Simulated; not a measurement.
# Preparing SnO2 (P4_2/mnm) as a host crystal, part 2 of 2

Before any defect goes in: SnO2 (P4_2/mnm) at rest, and how it screens a charge.

Plane-wave PAW DFT, PBEsol; relaxation of the host's cell and atoms; PAW set soft_1 (the session's first sound run).

So far. Step 3 (Dielectric tensors of the host): The principal values of the electronic dielectric tensor are 4.60, 4.60 and 4.91. The principal values of the static dielectric tensor are 10.42, 13.48 and 13.48.

## Step 4: Defect free supercell relaxed in its symmetry

This step: plane-wave PAW DFT, PBEsol; relaxation of the defect-free supercell in its symmetry; PAW set soft_1.

System of this step: SnO2 (P4_2/mnm). The cell holds 72 atoms: 24 Sn and 48 O. Its edges and angles: a = 9.536 Å, b = 9.536 Å, c = 9.636 Å, α = 90.0°, β = 90.0°, γ = 90.0°.

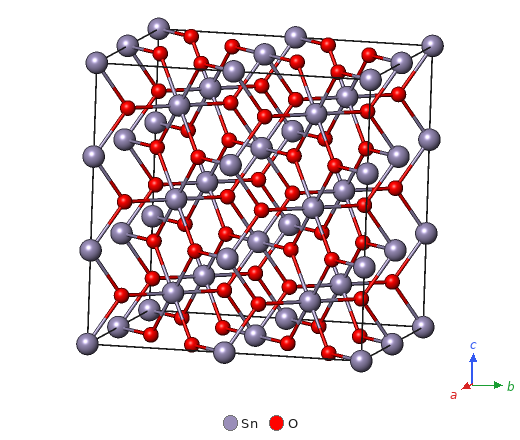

The cell of this step (tin purple, oxygen red). Some periodic images of atoms are drawn too.

File pristine.symmetric/input.yaml:

```yaml
crystal:
  lattice:
    - [9.5356236445, 0.0, 0.0]
    - [0.0, 9.5356236445, 0.0]
    - [0.0, 0.0, 9.6357079698]
  atoms:
    - { symbol: Sn, position: [0.25, 0.25, 0.1666666667] }
    - { symbol: Sn, position: [0.0, 0.0, 0.0] }
    - { symbol: O, position: [0.0968639215, 0.4031360785, 0.1666666667] }
    - { symbol: O, position: [0.4031360785, 0.0968639215, 0.1666666667] }
    - { symbol: O, position: [0.1531360785, 0.1531360785, 0.0] }
    - { symbol: O, position: [0.3468639215, 0.3468639215, 0.0] }
    - { symbol: Sn, position: [0.25, 0.25, 0.5] }
    - { symbol: Sn, position: [0.0, 0.0, 0.3333333333] }
    - { symbol: O, position: [0.0968639215, 0.4031360785, 0.5] }
    - { symbol: O, position: [0.4031360785, 0.0968639215, 0.5] }
    - { symbol: O, position: [0.1531360785, 0.1531360785, 0.3333333333] }
    - { symbol: O, position: [0.3468639215, 0.3468639215, 0.3333333333] }
    - { symbol: Sn, position: [0.25, 0.25, 0.8333333333] }
    - { symbol: Sn, position: [0.0, 0.0, 0.6666666667] }
    - { symbol: O, position: [0.0968639215, 0.4031360785, 0.8333333333] }
    - { symbol: O, position: [0.4031360785, 0.0968639215, 0.8333333333] }
    - { symbol: O, position: [0.1531360785, 0.1531360785, 0.6666666667] }
    - { symbol: O, position: [0.3468639215, 0.3468639215, 0.6666666667] }
    - { symbol: Sn, position: [0.25, 0.75, 0.1666666667] }
    - { symbol: Sn, position: [0.0, 0.5, 0.0] }
    - { symbol: O, position: [0.0968639215, 0.9031360785, 0.1666666667] }
    - { symbol: O, position: [0.4031360785, 0.5968639215, 0.1666666667] }
    - { symbol: O, position: [0.1531360785, 0.6531360785, 0.0] }
    - { symbol: O, position: [0.3468639215, 0.8468639215, 0.0] }
    - { symbol: Sn, position: [0.25, 0.75, 0.5] }
    - { symbol: Sn, position: [0.0, 0.5, 0.3333333333] }
    - { symbol: O, position: [0.0968639215, 0.9031360785, 0.5] }
    - { symbol: O, position: [0.4031360785, 0.5968639215, 0.5] }
    - { symbol: O, position: [0.1531360785, 0.6531360785, 0.3333333333] }
    - { symbol: O, position: [0.3468639215, 0.8468639215, 0.3333333333] }
    - { symbol: Sn, position: [0.25, 0.75, 0.8333333333] }
    - { symbol: Sn, position: [0.0, 0.5, 0.6666666667] }
    - { symbol: O, position: [0.0968639215, 0.9031360785, 0.8333333333] }
    - { symbol: O, position: [0.4031360785, 0.5968639215, 0.8333333333] }
    - { symbol: O, position: [0.1531360785, 0.6531360785, 0.6666666667] }
    - { symbol: O, position: [0.3468639215, 0.8468639215, 0.6666666667] }
    - { symbol: Sn, position: [0.75, 0.25, 0.1666666667] }
    - { symbol: Sn, position: [0.5, 0.0, 0.0] }
    - { symbol: O, position: [0.5968639215, 0.4031360785, 0.1666666667] }
    - { symbol: O, position: [0.9031360785, 0.0968639215, 0.1666666667] }
    - { symbol: O, position: [0.6531360785, 0.1531360785, 0.0] }
    - { symbol: O, position: [0.8468639215, 0.3468639215, 0.0] }
    - { symbol: Sn, position: [0.75, 0.25, 0.5] }
    - { symbol: Sn, position: [0.5, 0.0, 0.3333333333] }
    - { symbol: O, position: [0.5968639215, 0.4031360785, 0.5] }
    - { symbol: O, position: [0.9031360785, 0.0968639215, 0.5] }
    - { symbol: O, position: [0.6531360785, 0.1531360785, 0.3333333333] }
    - { symbol: O, position: [0.8468639215, 0.3468639215, 0.3333333333] }
    - { symbol: Sn, position: [0.75, 0.25, 0.8333333333] }
    - { symbol: Sn, position: [0.5, 0.0, 0.6666666667] }
    - { symbol: O, position: [0.5968639215, 0.4031360785, 0.8333333333] }
    - { symbol: O, position: [0.9031360785, 0.0968639215, 0.8333333333] }
    - { symbol: O, position: [0.6531360785, 0.1531360785, 0.6666666667] }
    - { symbol: O, position: [0.8468639215, 0.3468639215, 0.6666666667] }
    - { symbol: Sn, position: [0.75, 0.75, 0.1666666667] }
    - { symbol: Sn, position: [0.5, 0.5, 0.0] }
    - { symbol: O, position: [0.5968639215, 0.9031360785, 0.1666666667] }
    - { symbol: O, position: [0.9031360785, 0.5968639215, 0.1666666667] }
    - { symbol: O, position: [0.6531360785, 0.6531360785, 0.0] }
    - { symbol: O, position: [0.8468639215, 0.8468639215, 0.0] }
    - { symbol: Sn, position: [0.75, 0.75, 0.5] }
    - { symbol: Sn, position: [0.5, 0.5, 0.3333333333] }
    - { symbol: O, position: [0.5968639215, 0.9031360785, 0.5] }
    - { symbol: O, position: [0.9031360785, 0.5968639215, 0.5] }
    - { symbol: O, position: [0.6531360785, 0.6531360785, 0.3333333333] }
    - { symbol: O, position: [0.8468639215, 0.8468639215, 0.3333333333] }
    - { symbol: Sn, position: [0.75, 0.75, 0.8333333333] }
    - { symbol: Sn, position: [0.5, 0.5, 0.6666666667] }
    - { symbol: O, position: [0.5968639215, 0.9031360785, 0.8333333333] }
    - { symbol: O, position: [0.9031360785, 0.5968639215, 0.8333333333] }
    - { symbol: O, position: [0.6531360785, 0.6531360785, 0.6666666667] }
    - { symbol: O, position: [0.8468639215, 0.8468639215, 0.6666666667] }
basis:
  ecutwfc: 420
  xc_grid: 2
hamiltonian:
  xc: pbesol
  pseudopotentials: { kind: paw, paw: { folder: soft_1 }, xc_functional: pbe }
kpoints:
  mp_grid: { grid: [1, 1, 1] }
scf:
  occupations: { method: fermi_dirac, width: 0.01 }
  max_iter: 100
  lower_state_search: "off"
output:
  forces: true
relax:
  f_tol: 0.015
  max_steps: 60
  escape_saddle: false
checkpoint:
  write: "../pristine.symmetric.run"
  compress: false
  write_wavefunctions: false
  write_every: 100000
```

Launch:

```bash
$ dft run input.yaml --threads 32 --pin off --max-ram 84787MiB --backend cuda --events-out ev --progress --plain --runs-dir out --max-vram 78GiB
```

Numbers of over 12 decimals in the logs are rounded to 6 here.

The program printed:

```text
[...]
device memory: the entry about to start is reckoned to put 3.2 GiB on a device that reports 169.7 GiB free (of which the cap on the GPU budget leaves the run 78.0 GiB)
GPU FFT provider: cuFFT
GPU libraries: cuBLAS 13.8.1, cuFFT 12.4.0, cuSOLVER 12.3.2
GPU matrix products: emulated (plane waves: as basis.precision tells), large ones in fixed point in workspaces of 1.00 GiB
Crystal: 72 atoms, lattice volume = 876.157 Å³
Basis set: ecut = 420 eV, 17081 PW (Γ), exchange–correlation on 128×128×144 points (8 copies of the dense FFT grid, shifted against one another)
Bands: 384, of which v1, the nominal top of the filled ones, is band 312 counted from 1 (311 counted from 0)
Symmetry: 192 space group operations
[...]
k-points: 1
[...]
GPU buffer pool allocated for 294912 grid points (all kernels)
GPU transforms: local potential and band sums: pruned to the plane-wave sphere, on 64×64×72
[...]
SCF iter   1: F=—  HF=-169724.540933 eV  |Δ(HF+E_count)|=         —  Δρ=6.97e-2  dr2=3.17e1  Hψ=1387
[...]
SCF iter   7: F=-169717.607033 eV  HF=-169717.607032 eV  |Δ(HF+E_count)|=   9.83e-7  Δρ=1.14e-5  dr2=1.35e-6  Hψ=1182
SCF 1 converged in 7 iterations: F = -169717.607033 eV  dr2 = 1.35e-6
[...]
relax step   1: F+E_penalty+E_count = -169717.60703297 eV  Δ(F+E_penalty+E_count) = +0.000e0 eV  max|allowed force component| = 1.223e-2 eV/Å  Δτ_max = 0.0000 Å  (7 SCF iters, dr2 threshold 5.63e-6 eV, accepted)
[...]
SCF iter   3: F=-169717.607033 eV  HF=-169717.607033 eV  |Δ(HF+E_count)|=   3.59e-7  Δρ=3.07e-6  dr2=7.41e-8  Hψ=1151
SCF 2 converged in 3 iterations: F = -169717.607033 eV  dr2 = 7.41e-8
relax step   2: F+E_penalty+E_count = -169717.60703322 eV  Δ(F+E_penalty+E_count) = -2.463e-7 eV  max|allowed force component| = 1.221e-2 eV/Å  Δτ_max = 0.0000 Å  (3 SCF iters, accepted)
SCF converged after 3 iterations
Free energy (F): -169717.607033 eV
[...]
Internal energy: -169717.607033 eV  (E = F + TS)
E sigma→0 (E₀):  -169717.607033 eV
Fermi energy:    9.606140 eV
[...]
--- Forces (eV/Å), atoms counted from 1 ---
  atom   1  Sn    -0.00000000    -0.00000000     0.00000000
  atom   2  Sn     0.00000000     0.00000000    -0.00000000
  atom   3  O     -0.01220786     0.01220786     0.00000000
  atom   4  O      0.01220786    -0.01220786    -0.00000000
  atom   5  O      0.01220786     0.01220786    -0.00000000
  atom   6  O     -0.01220786    -0.01220786     0.00000000
  [... 66 more lines of this table ...]
  max |Σ_I F_I| component: 1.60e-16 eV/Å
--- Relaxed structure (2 steps of the walk, 2 accepted, 0 SCFs on fresh bases) ---
  F+E_penalty+E_count = -169717.60703322 eV   max|allowed force component| = 1.221e-2 eV/Å
  atoms:
    - { symbol: Sn, position: [0.25, 0.25, 0.166667] }
    - { symbol: Sn, position: [0.0, 0.0, 0.0] }
    - { symbol: O, position: [0.0968639215, 0.4031360785, 0.166667] }
    - { symbol: O, position: [0.4031360785, 0.0968639215, 0.166667] }
    - { symbol: O, position: [0.1531360785, 0.1531360785, 0.0] }
    - { symbol: O, position: [0.3468639215, 0.3468639215, 0.0] }
  [... 66 more lines of this table ...]
```

Wall time 1.7 s (1 × NVIDIA GB200 with 32 threads of Arm Neoverse V2, shared host); peak memory 1.2 GiB.

No atom moved by 0.005 Å in the relaxation.

## Step 5: Defect free supercell relaxed from displaced atoms

This step: plane-wave PAW DFT, PBEsol; relaxation of the defect-free supercell from random displacements, a test of the host's stability; PAW set soft_1.

pristine.rattled/input.yaml, as its differences from pristine.symmetric/input.yaml of step 4:

```diff
@@ -94,6 +94,6 @@
   f_tol: 0.015
-  max_steps: 60
-  escape_saddle: false
+  max_steps: 120
+  random_displacement: { amplitude: 0.06, seed: 8499 }
 checkpoint:
-  write: "../pristine.symmetric.run"
+  write: "../pristine.rattled.run"
   compress: false
```

The program printed:

```text
[...]
GPU FFT provider: cuFFT
GPU libraries: cuBLAS 13.8.1, cuFFT 12.4.0, cuSOLVER 12.3.2
[...]
Crystal: 72 atoms, lattice volume = 876.157 Å³
Basis set: ecut = 420 eV, 17081 PW (Γ), exchange–correlation on 128×128×144 points (8 copies of the dense FFT grid, shifted against one another)
Bands: 384, of which v1, the nominal top of the filled ones, is band 312 counted from 1 (311 counted from 0)
Symmetry: 1 space group operations
k-points: 1
[...]
GPU buffer pool allocated for 294912 grid points (all kernels)
[...]
SCF iter   1: F=—  HF=-169722.343586 eV  |Δ(HF+E_count)|=         —  Δρ=7.01e-2  dr2=3.23e1  Hψ=1386
[...]
SCF iter   7: F=-169715.244096 eV  HF=-169715.244095 eV  |Δ(HF+E_count)|=   5.16e-7  Δρ=1.16e-5  dr2=1.43e-6  Hψ=1189
SCF 1 converged in 7 iterations: F = -169715.244096 eV  dr2 = 1.43e-6
[...]
relax step   1: F+E_penalty+E_count = -169715.24409594 eV  Δ(F+E_penalty+E_count) = +0.000e0 eV  max|allowed force component| = 3.178e0 eV/Å  Δτ_max = 0.0000 Å  (7 SCF iters, dr2 threshold 5.63e-6 eV, accepted)
[...]
relax step   2: F+E_penalty+E_count = -169717.18450217 eV  Δ(F+E_penalty+E_count) = -1.940e0 eV  max|allowed force component| = 1.152e0 eV/Å  Δτ_max = 0.1080 Å  (7 SCF iters, dr2 threshold 1.00e-4 eV, accepted)
relax step   3: F+E_penalty+E_count = -169717.60716246 eV  Δ(F+E_penalty+E_count) = -4.227e-1 eV  max|allowed force component| = 1.296e-2 eV/Å  Δτ_max = 0.0660 Å  (6 SCF iters, dr2 threshold 8.29e-5 eV, accepted)
[...]
SCF iter   5: F=-169717.607184 eV  HF=-169717.607184 eV  |Δ(HF+E_count)|=   1.94e-8  Δρ=1.61e-6  dr2=3.67e-8  Hψ=1263
SCF 4 converged in 5 iterations: F = -169717.607184 eV  dr2 = 3.67e-8
relax step   4: F+E_penalty+E_count = -169717.60718444 eV  Δ(F+E_penalty+E_count) = -2.197e-5 eV  max|allowed force component| = 1.252e-2 eV/Å  Δτ_max = 0.0000 Å  (5 SCF iters, accepted)
SCF converged after 5 iterations
Free energy (F): -169717.607184 eV
[...]
Internal energy: -169717.607184 eV  (E = F + TS)
E sigma→0 (E₀):  -169717.607184 eV
Fermi energy:    9.606974 eV
[...]
--- Forces (eV/Å), atoms counted from 1 ---
  atom   1  Sn     0.01252160    -0.00133665     0.00037359
  atom   2  Sn    -0.00955374     0.00527511    -0.00024254
  atom   3  O     -0.00345109     0.00267608    -0.00083399
  atom   4  O     -0.00286072     0.00189406    -0.00005235
  atom   5  O      0.00190953    -0.00392763     0.00239265
  atom   6  O     -0.00283244    -0.00157591     0.00396632
  [... 66 more lines of this table ...]
  max |Σ_I F_I| component: 4.89e-5 eV/Å
--- Relaxed structure (4 steps of the walk, 4 accepted, 0 SCFs on fresh bases) ---
  F+E_penalty+E_count = -169717.60718444 eV   max|allowed force component| = 1.252e-2 eV/Å
  atoms:
    - { symbol: Sn, position: [0.249575, 0.249703, 0.166597] }
    - { symbol: Sn, position: [-0.000293, -0.000313, 3.475676732323317e-5] }
    - { symbol: O, position: [0.096500, 0.402962, 0.166704] }
    - { symbol: O, position: [0.402833, 0.096507, 0.166586] }
    - { symbol: O, position: [0.152698, 0.153077, -8.766814386447375e-5] }
    - { symbol: O, position: [0.346474, 0.346530, -7.642314611425955e-5] }
  [... 66 more lines of this table ...]
```

Run time: 2.4 s. Hardware: 1 × NVIDIA GB200 with 32 threads; peak memory 1.2 GiB.

The steps of the relaxation:

```csv
step,energy less that of the first step (eV),largest force component (eV/Å)
1,0.0000,3.1783
2,-1.9404,1.1520
3,-2.3631,0.0130
4,-2.3631,0.0125
```

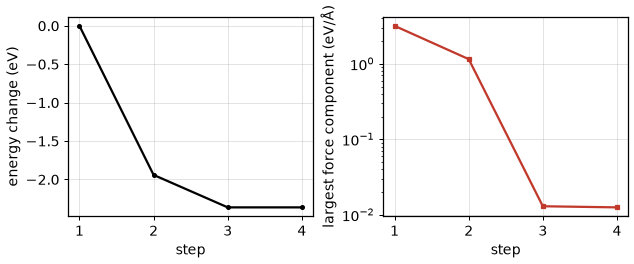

Energy and largest force along the relaxation.

The relaxation ends 33 meV an atom lower than the displaced start, with a largest force component of 0.013 eV/Å.

## Step 6: Host on a dense mesh

This step: plane-wave PAW DFT, PBEsol; single point of the defect-free host, a test of the k-point sampling; PAW set soft_1.

System of this step: SnO2 (P4_2/mnm). Symmetry: P4_2/mnm, No. 136, tetragonal system. Conventional cell: a = 4.768 Å, b = 4.768 Å, c = 3.212 Å, α = 90.00°, β = 90.00°, γ = 90.00°. Nearest to Sn lie 6 O at 2.07 Å. Nearest to O lie 3 Sn at 2.07 Å. Farther neighbours and most contacts between anions are not listed.

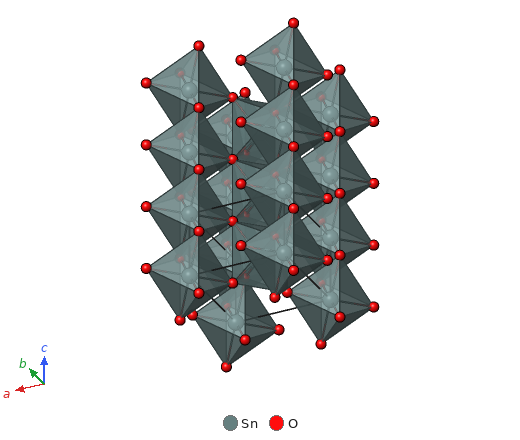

The cell of this step (tin teal, oxygen red). 1×1×3 cells are drawn. Some periodic images of atoms are drawn too.

File dense/input.yaml:

```yaml
crystal:
  lattice:
    - [4.7678118222, 0.0, 0.0]
    - [0.0, 4.7678118222, 0.0]
    - [0.0, 0.0, 3.2119026566]
  atoms:
    - { symbol: Sn, position: [0.5, 0.5, 0.5] }
    - { symbol: Sn, position: [0.0, 0.0, 0.0] }
    - { symbol: O, position: [0.193727843, 0.806272157, 0.5] }
    - { symbol: O, position: [0.806272157, 0.193727843, 0.5] }
    - { symbol: O, position: [0.306272157, 0.306272157, 0.0] }
    - { symbol: O, position: [0.693727843, 0.693727843, 0.0] }
basis:
  ecutwfc: 420
  xc_grid: 2
hamiltonian:
  xc: pbesol
  pseudopotentials: { kind: paw, paw: { folder: soft_1 }, xc_functional: pbe }
kpoints:
  mp_grid: { grid: [6, 6, 9] }
scf:
  occupations: { method: fermi_dirac, width: 0.01 }
  max_iter: 100
  lower_state_search: "off"
checkpoint:
  write: "../dense.run"
  compress: false
  write_wavefunctions: false
  write_every: 100000
```

The program printed:

```text
[...]
GPU FFT provider: cuFFT
GPU libraries: cuBLAS 13.8.1, cuFFT 12.4.0, cuSOLVER 12.3.2
[...]
Crystal: 6 atoms, lattice volume = 73.013 Å³
Basis set: ecut = 420 eV, 1435 PW (Γ), exchange–correlation on 64×64×48 points (8 copies of the dense FFT grid, shifted against one another)
Bands: 32, of which v1, the nominal top of the filled ones, is band 26 counted from 1 (25 counted from 0)
Symmetry: 16 space group operations
[...]
k-points: 50 of 324
[...]
GPU buffer pool allocated for 24576 grid points (all kernels)
[...]
SCF iter   1: F=—  HF=-14143.798690 eV  |Δ(HF+E_count)|=         —  Δρ=6.91e-2  dr2=2.56e0  Hψ=7090
[...]
SCF iter   7: F=-14143.237447 eV  HF=-14143.237447 eV  |Δ(HF+E_count)|=   1.52e-7  Δρ=6.85e-6  dr2=2.84e-8  Hψ=3964
SCF 1 converged in 7 iterations: F = -14143.237447 eV  dr2 = 2.84e-8
[...]
SCF converged after 7 iterations
Free energy (F): -14143.237447 eV
[...]
Internal energy: -14143.237447 eV  (E = F + TS)
E sigma→0 (E₀):  -14143.237447 eV
Fermi energy:    9.593027 eV
[...]
```

Wall time 0.95 s (1 × NVIDIA GB200 with 32 threads); peak memory 1.1 GiB; 2.5 s of CPU time.

## Step 7: Defect free supercell at the zone centre

System of this step: SnO2 (P4_2/mnm). The cell holds 72 atoms: 24 Sn and 48 O. Cell: a = 9.536 Å, b = 9.536 Å, c = 9.636 Å, α = 90.0°, β = 90.0°, γ = 90.0°.

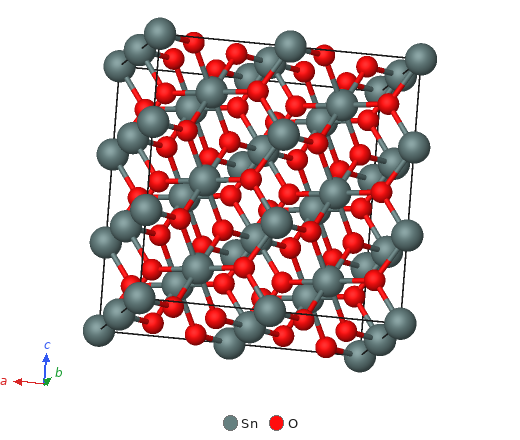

The cell of this step (tin teal, oxygen red). Some periodic images of atoms are drawn too.

pristine.sampling_gamma/input.yaml, as its differences from pristine.rattled/input.yaml of step 5:

```diff
@@ -90,10 +90,4 @@
   lower_state_search: "off"
-output:
-  forces: true
-relax:
-  f_tol: 0.015
-  max_steps: 120
-  random_displacement: { amplitude: 0.06, seed: 8499 }
 checkpoint:
-  write: "../pristine.rattled.run"
+  write: "../pristine.sampling_gamma.run"
   compress: false
```

The program printed:

```text
[...]
GPU FFT provider: cuFFT
GPU libraries: cuBLAS 13.8.1, cuFFT 12.4.0, cuSOLVER 12.3.2
[...]
Crystal: 72 atoms, lattice volume = 876.157 Å³
Basis set: ecut = 420 eV, 17081 PW (Γ), exchange–correlation on 128×128×144 points (8 copies of the dense FFT grid, shifted against one another)
Bands: 384, of which v1, the nominal top of the filled ones, is band 312 counted from 1 (311 counted from 0)
Symmetry: 192 space group operations
[...]
k-points: 1
[...]
GPU buffer pool allocated for 294912 grid points (all kernels)
[...]
SCF iter   1: F=—  HF=-169724.540925 eV  |Δ(HF+E_count)|=         —  Δρ=6.97e-2  dr2=3.17e1  Hψ=1387
[...]
SCF iter   8: F=-169717.607033 eV  HF=-169717.607033 eV  |Δ(HF+E_count)|=   7.40e-7  Δρ=1.97e-6  dr2=3.31e-8  Hψ=923
SCF 1 converged in 8 iterations: F = -169717.607033 eV  dr2 = 3.31e-8
[...]
SCF converged after 8 iterations
Free energy (F): -169717.607033 eV
[...]
Internal energy: -169717.607033 eV  (E = F + TS)
E sigma→0 (E₀):  -169717.607033 eV
Fermi energy:    9.606128 eV
[...]
```

Elapsed: 1.2 s, on 1 × NVIDIA GB200 with 32 threads; peak memory 1.1 GiB; 2.7 s of CPU time.

## Step 8: Defect free supercell at the quarter point

The supercell is run at one point off the zone centre, to see how far that sampling misses the dense mesh.

pristine.sampling_quarter/input.yaml, as its differences from pristine.sampling_gamma/input.yaml of step 7:

```diff
@@ -85,3 +85,3 @@
 kpoints:
-  mp_grid: { grid: [1, 1, 1] }
+  mp_grid: { grid: [1, 1, 1], shift: [0.25, 0.25, 0.25] }
 scf:
@@ -91,3 +91,3 @@
 checkpoint:
-  write: "../pristine.sampling_gamma.run"
+  write: "../pristine.sampling_quarter.run"
   compress: false
```

The program printed:

```text
[...]
GPU FFT provider: cuFFT
GPU libraries: cuBLAS 13.8.1, cuFFT 12.4.0, cuSOLVER 12.3.2
[...]
Crystal: 72 atoms, lattice volume = 876.157 Å³
Basis set: ecut = 420 eV, 17081 PW (Γ), exchange–correlation on 128×128×144 points (8 copies of the dense FFT grid, shifted against one another)
Bands: 384, of which v1, the nominal top of the filled ones, is band 312 counted from 1 (311 counted from 0)
Symmetry: 48 space group operations
k-points: 1
[...]
GPU buffer pool allocated for 294912 grid points (all kernels)
[...]
SCF iter   1: F=—  HF=-169725.590744 eV  |Δ(HF+E_count)|=         —  Δρ=6.90e-2  dr2=3.07e1  Hψ=1392
[...]
SCF iter   8: F=-169718.865524 eV  HF=-169718.865524 eV  |Δ(HF+E_count)|=   4.93e-8  Δρ=2.11e-6  dr2=2.97e-8  Hψ=972
SCF 1 converged in 8 iterations: F = -169718.865524 eV  dr2 = 2.97e-8
[...]
SCF converged after 8 iterations
Free energy (F): -169718.865524 eV
[...]
Internal energy: -169718.865524 eV  (E = F + TS)
E sigma→0 (E₀):  -169718.865524 eV
Fermi energy:    10.069713 eV
[...]
```

Elapsed: 1.2 s, on 1 × NVIDIA GB200 with 32 threads; peak memory 1.2 GiB; 2.9 s of CPU time.

## Step 9: Summary of results

```yaml
primitive_cell_vectors_lengths: 4.768, 4.768, 3.212 Å
electronic_dielectric_constant: principal values (4.60, 4.60, 4.91)
static_dielectric_constant: principal values (10.42, 13.48, 13.48)
gap_on_the_k_mesh_of_the_response_run_pbesol: 0.92 eV
supercell_relaxed_in_its_symmetry_less_the_displaced_and_relaxed_one: 0.000 eV
energy_an_atom_at_the_zone_centre_alone_less_that_on_the_dense_mesh: 0.017 eV
energy_an_atom_at_one_point_at_less_that_on_the_dense_mesh: 0.000 eV
```

What this shows: Step 5: The energy fell by 2.363 eV from the randomly displaced start; the atoms end within 0.005 Å of the sites as typed, once the mean shift is taken out. The displaced cell ends within 0.01 eV of the symmetric one relaxed in its symmetry, so no lower structure shows in this supercell. The k-mesh can miss the band edges, so this gap is an upper bound at this level. All at zero temperature.

[Logs are printed without paths, hosts, clocks, repeated set-up lines and the standing remarks that a program may print on its own settings, such as how far it seeks lower states.]

[Hosts, paths, dates, database ids (printed as entryN), source tags and the programs' standing remarks are cut or masked in the printed files.]

[Runs of the host that timed out are not shown.]

[For some hosts the program warned that the k-mesh of the response run may be too coarse for force constants and the static dielectric constant; such warnings are not always shown.]

[The program warned that the k-mesh of a response run behind this text may be too coarse: force constants, and the static dielectric constant and all else formed from them, are not shown converged.]
